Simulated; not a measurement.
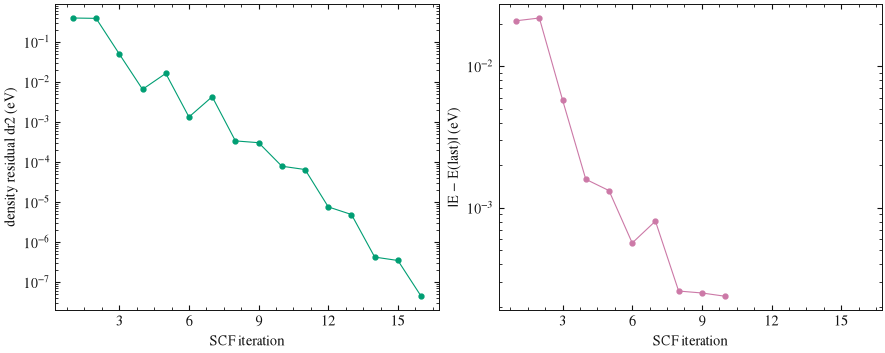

The plot shows the SCF iterations of a calculation: density residual dr2, distance of the Harris–Foulkes energy from its last value. Energy differences below 3 × 10⁻⁶ eV aren't drawn. The starting density is a sum of atomic densities corrected by a trained network.

Na3Ag2 (10 atoms in the cell), run with an electronic-structure code.

```
crystal:
  lattice:
    - [3.6102657851, 0.0, 0.0]
    - [0.0, 3.6102657851, 0.0]
    - [0.0, 0.0, 19.7729691942]
  atoms:
    - { symbol: Na, position: [0.5, 0.5, 0.1421973054] }
    - { symbol: Na, position: [0.5, 0.5, 0.3209640075] }
    - { symbol: Na, position: [0.5, 0.5, 0.5] }
    - { symbol: Na, position: [0.5, 0.5, 0.6790359925] }
    - { symbol: Na, position: [0.5, 0.5, 0.8578026946] }
    - { symbol: Na, position: [0.0, 0.0, 0.0] }
    - { symbol: Ag, position: [0.0, 0.0, 0.2333787396] }
    - { symbol: Ag, position: [0.0, 0.0, 0.4099645017] }
    - { symbol: Ag, position: [0.0, 0.0, 0.5900354983] }
    - { symbol: Ag, position: [0.0, 0.0, 0.7666212604] }
basis:
  ecutwfc: 420
kpoints:
  mp_grid: { grid: [8, 8, 2] }
hamiltonian:
  xc: pbe
scf:
  occupations: { method: gaussian, width: 0.1 }
  mixing: { algorithm: anderson, beta: 0.05 }
output:
  forces: true
  eigenvalues: true
  stress: true
```

Command:
```bash
dft run input.yaml --threads 2 --pin off --max-ram 5120MiB --backend cpu --events-out ev --progress --plain --runs-dir out
```

Did the calculation converge?

Answer. It converged, after 16 iterations. The residual falls unevenly and jumps up by a factor of two or more twice on the way down.

Timing: the run behind this (10 atoms in its input) needed 11 s of wall time on 2 threads of Intel Xeon 6975P-C (Granite Rapids), with a peak memory of 0.82 GiB. The host was shared with other jobs. The program was a development build.
